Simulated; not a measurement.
# BeSe (F-43m): from the cell to its phonons, part 3 of 3

Aim: the vibrations of BeSe (F-43m), their spectra, and whether the structure is stable.

DFT LDA, scalar-relativistic, plane waves, PAW; PAW set soft_1.

So far, highest frequency on the path or at a solved wavevector (cm⁻¹): step 5 (response at finite wavevector) 622. The relaxed cell has a = 5.081 Å (conventional setting).

The database entry behind the starting cell differs from later determinations by our own check (about 1.3 % short), so it need not match the best structure at ambient conditions.

## Step 6: The same by displaced supercells

Finite displacements in a 2×2×2 supercell give force constants from forces alone. They are exact at the wavevectors that the supercell holds, where they check the linear-response result.

input.yaml reads:

```yaml
crystal:
  lattice:
    - [0.0, 2.5406215856, 2.5406215856]
    - [2.5406215856, 0.0, 2.5406215856]
    - [2.5406215856, 2.5406215856, 0.0]
  atoms:
    - { symbol: Be, position: [0.0, 0.0, 0.0] }
    - { symbol: Se, position: [0.25, 0.25, 0.25] }
kpoints:
  mp_grid: { grid: [12, 12, 12] }
hamiltonian:
  xc: lda
  pseudopotentials: { kind: paw, paw: { folder: soft_1 }, xc_functional: pbe }
scf:
  occupations: { method: fixed }
output:
  eigenvalues: true
phonons:
  method: fd
  supercell: [2, 2, 2]
  temperatures: { t_max: 1000, t_step: 50 }
  qpath:
    path:
      - [[0.0, 0.0, 0.0], [-0.5, -0.5, 0.0], [-0.375, -0.375, 0.25]]
      - [[-0.375, 0.0, 0.375], [0.0, 0.0, 0.0], [0.0, 0.0, 0.5], [-0.5, -0.25, 0.25], [-0.5, -0.5, 0.0]]
    npoints: 10
  non_analytic_term:
    high_frequency_dielectric_tensor: [[6.114, 0.0, 0.0], [0.0, 6.114, 0.0], [0.0, 0.0, 6.114]]
    born_effective_charges:
      - { species: Be, tensor: [[1.4841, 0.0, 0.0], [0.0, 1.4841, 0.0], [0.0, 0.0, 1.4841]] }
      - { species: Se, tensor: [[-1.4841, 0.0, 0.0], [0.0, -1.4841, 0.0], [0.0, 0.0, -1.4841]] }
    source: "zone-centre run at this cell"
```

Launch:

```sh
> dft run input.yaml --threads 4 --pin off --max-ram 10240MiB --backend cpu --events-out ev --progress --plain --runs-dir out
```

Numbers of over 12 decimals in the logs are rounded to 6 here.

The log of the run:

```text
[...]
Crystal: 16 atoms, lattice volume = 262.386 Å³
Basis set: ecut = 420 eV, 5065 PW (Γ)
Bands: 88, of which v1, the nominal top of the filled ones, is band 72 counted from 1 (71 counted from 0)
Symmetry: 192 space group operations
k-points: 16 of 216 (time reversal used)
[...]
SCF iter   1: F=—  HF=-43785.141873 eV  |F-HF|=—  |Δ(HF+E_count)|=         —  Δρ=1.67e-7  dr2=4.68e-11  ethr=1.00e-12  ⟨swp⟩=3.0  Hψ=3604  notcnv=0
[...]
SCF iter   2: F=-43785.141873 eV  HF=-43785.141873 eV  |F-HF|=1.46e-11  |Δ(HF+E_count)|=  1.46e-11  Δρ=8.74e-8  dr2=1.39e-11  ethr=1.00e-12  ⟨swp⟩=3.2  Hψ=3795  notcnv=0
SCF 1 converged in 2 iterations: F = -43785.141873 eV  dr2 = 1.39e-11
[...]
Symmetry: 6 space group operations
k-points: 32 of 216 (time reversal used)
[...]
SCF iter   7: F=-43785.141846 eV  HF=-43785.141846 eV  |F-HF|=0.00e0  |Δ(HF+E_count)|=  7.28e-12  Δρ=2.46e-8  dr2=1.13e-12  ethr=1.00e-12  ⟨swp⟩=4.3  Hψ=12490  notcnv=0
SCF 2 converged in 7 iterations: F = -43785.141846 eV  dr2 = 1.13e-12
[...]
SCF iter   3: F=-43785.141846 eV  HF=-43785.141846 eV  |F-HF|=0.00e0  |Δ(HF+E_count)|=  2.18e-11  Δρ=2.87e-8  dr2=1.85e-12  ethr=1.00e-12  ⟨swp⟩=4.9  Hψ=12812  notcnv=0
SCF 3 converged in 3 iterations: F = -43785.141846 eV  dr2 = 1.85e-12
[...]
SCF iter   7: F=-43785.141840 eV  HF=-43785.141840 eV  |F-HF|=7.28e-12  |Δ(HF+E_count)|=  2.18e-11  Δρ=2.80e-8  dr2=2.27e-12  ethr=1.00e-12  ⟨swp⟩=4.1  Hψ=12249  notcnv=0
SCF 4 converged in 7 iterations: F = -43785.141840 eV  dr2 = 2.27e-12
[...]
SCF iter   3: F=-43785.141840 eV  HF=-43785.141840 eV  |F-HF|=0.00e0  |Δ(HF+E_count)|=  1.16e-10  Δρ=5.06e-8  dr2=3.04e-12  ethr=1.00e-12  ⟨swp⟩=4.8  Hψ=12708  notcnv=0
SCF 5 converged in 3 iterations: F = -43785.141840 eV  dr2 = 3.04e-12
[...]
SCF converged after 2 iterations
Free energy (F): -43785.141873 eV
[...]
Internal energy: -43785.141873 eV  (E = F + TS)
E sigma→0 (E₀):  -43785.141873 eV
Fermi energy:    6.906950 eV
[...]
--- Band table (eV; the first three rows and the last of 16) ---
  k-point 0: bands = [... 68 lower, 5.7738, 6.9069, 6.9069, 6.9069, 9.3098, 9.3098, 9.3098, 11.0541, ... 12 higher]
  k-point 1: bands = [... 68 lower, 5.8299, 6.2035, 6.7997, 6.7997, 9.6266, 9.6266, 9.6266, 11.3098, ... 12 higher]
  k-point 2: bands = [... 68 lower, 5.9932, 5.9932, 6.5409, 6.5409, 10.2390, 10.2390, 10.2390, 11.3498, ... 12 higher]
  k-point 15: bands = [... 68 lower, 5.4755, 5.4755, 5.8003, 5.8003, 11.0557, 11.0557, 11.9109, 11.9109, ... 12 higher]
--- Phonons: 4 displaced members + reference (amplitude 0.0025 Å, Σ member SCF iterations 20) ---
  symmetry images taken by strict's conditions (phonons.symmetry_images: auto; settled by the asymmetry read); asymmetry of the core-correction force 3.1e-7 eV/Å at the most on a site, 4.3e-6 eV/Å summed over every site of the supercell
  ASR residual: 5.016e-4 → 0.000e0 eV/Å²; symmetrization residual: 4.074e-5 eV/Å²
  largest component of a force at the reference: 1.2e-16 eV/Å
  ASR residual per site (eV/Å²): 4.74e-5 5.02e-4
  Γ frequencies (cm⁻¹): 0.00 0.00 0.00 522.00 522.00 522.00
[...]
```

Run time: 35 s. Hardware: 4 threads of AMD EPYC 7R13 (Zen 3), shared host; peak memory 1.2 GiB; 2.3 min of CPU time.

This step gave:

```yaml
atoms_in_the_supercell: 16
sum_rule_residual_before_enforcement: 5.02e-4 eV/Å²
highest_optical_mode_at_the_zone_centre_no_lo_to_term: 522 cm⁻¹
lowest_optical_zone_centre_mode: 522 cm⁻¹
```

Interpolated from a 2×2×2 supercell, rough between the solved points, with the LO-TO term (at Γ the limit along the path; where Γ stands inside the path, tables give the limit on arrival). The phonon branches at the labelled points (cm⁻¹):

| point | branch 1 | branch 2 | branch 3 | branch 4 | branch 5 | branch 6 |
| --- | --- | --- | --- | --- | --- | --- |
| Γ | 0 | 0 | 0 | 522 | 522 | 582 |
| X | 139 | 139 | 224 | 479 | 479 | 622 |
| U | 129 | 173 | 210 | 490 | 511 | 586 |
| jump to K | 129 | 173 | 210 | 490 | 511 | 586 |
| Γ | 0 | 0 | 0 | 522 | 522 | 582 |
| L | 99 | 99 | 222 | 510 | 510 | 580 |
| W | 157 | 162 | 206 | 482 | 547 | 557 |
| X | 139 | 139 | 224 | 479 | 479 | 622 |

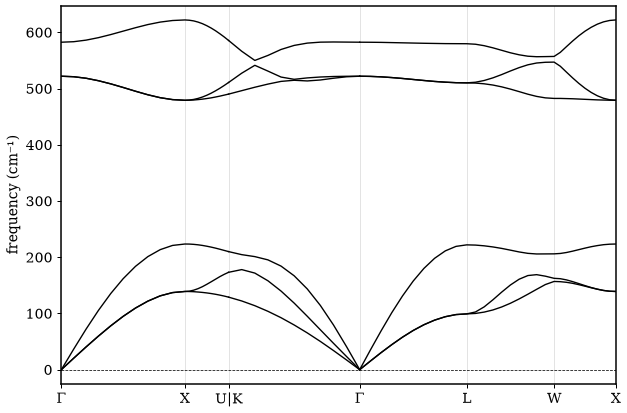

Phonon branches along the path.

The phonon density of states has structure finer than the step of the table below, so its rows give means over 25 cm⁻¹, whole bins alone (the curve runs from 2.5 to 622 cm⁻¹). Peaks (cm⁻¹: height): 137.5: 0.0273, 207.5: 0.0515, 512.5: 0.0622, 582.5: 0.0341.

Tetrahedra on a 22×22×22 mesh, mean over bins of 5 cm-1. Interpolated from a 2×2×2 supercell, rough between the solved points. The phonon density of states by wavenumber; means over each step:

| wavenumber (cm⁻¹) | phonon density of states (1/cm⁻¹/cell) |
| --- | --- |
| 25 | 6.7e-4 |
| 50 | 0.00283 |
| 75 | 0.00764 |
| 100 | 0.0205 |
| 125 | 0.0266 |
| 150 | 0.0199 |
| 175 | 0.0116 |
| 200 | 0.0234 |
| 225 | 0.00676 |
| 250 | 0 |
| 275 | 0 |
| 300 | 0 |
| 325 | 0 |
| 350 | 0 |
| 375 | 0 |
| 400 | 0 |
| 425 | 0 |
| 450 | 0 |
| 475 | 0.00699 |
| 500 | 0.0408 |
| 525 | 0.0303 |
| 550 | 0.00564 |
| 575 | 0.0250 |
| 600 | 0.0102 |

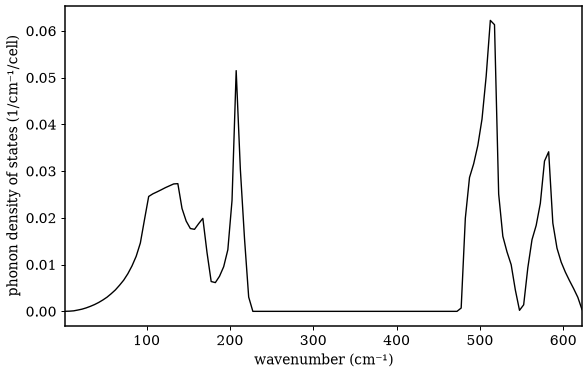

Phonon density of states against wavenumber.

At Γ the two methods differ by at most 0.0 cm⁻¹.

## Step 7: Results

```
space group after relaxation (within 0.01 Å)            : F-43m
volume per atom                                         : 16.4 Å³
gap on the k-mesh                                       : 2.40 eV
highest optical mode at the zone centre (no LO-TO term) : 522 cm⁻¹
top of the zone-centre spectrum with the field          : 582 cm⁻¹
lowest optical zone-centre mode                         : 522 cm⁻¹
mean high-frequency dielectric constant                 : 6.11
mean static dielectric constant                         : 7.61
largest Born charge (third of the trace)                : 1.48 e
lowest mode on the q mesh (acoustic modes at Γ apart)   : 77.5 cm⁻¹
highest frequency on the path or at a solved wavevector : 622 cm⁻¹
zero-point energy per atom                              : 62.6 meV
heat capacity at 300 K                                  : 19.5 J/(mol atoms K)
vibrational entropy at 300 K                            : 21.4 J/(mol atoms K)
Debye temperature (second moment)                       : 719 K
imaginary modes on the 4×4×4 q mesh                     : none
```

What this shows: The structure is a minimum as far as tested: no mode is imaginary at the 8 irreducible wavevectors of the 4×4×4 mesh, and the softest away from the acoustic zeros lies at 78 cm⁻¹. Without the field, the optical modes at Γ form one degenerate level at 522 cm⁻¹. The highest mode in this list at Γ, 522.0 cm⁻¹, is mostly motion of Be (90 % of the kinetic energy). With the macroscopic field of the longitudinal modes the top of the zone-centre spectrum lies at 582 cm⁻¹, against 522 cm⁻¹ without it. Lattice motion raises the mean dielectric constant from 6.114 to 7.613. The strongest infrared line is at 522 cm⁻¹. On the path and the mesh, the widest gap between branches runs from 224 to 479 cm⁻¹. Finite displacements and linear response differ by 0.0 cm⁻¹ in the highest zone-centre mode. The program warns that the interpolation holds no quadrupole term, so branches close to Γ can be off in this crystal. The PAW files were made for PBE and serve the other functionals too. These are harmonic frequencies at zero temperature: anharmonic shifts, linewidths and thermal expansion are left out.

[Logs are printed without paths, hosts, clocks, repeated set-up lines and the standing remarks that a program may print on its own settings, such as how far it seeks lower states.]

[Hosts, paths, dates, database ids (printed as entryN), source tags and the programs' standing remarks are cut or masked in the printed files.]
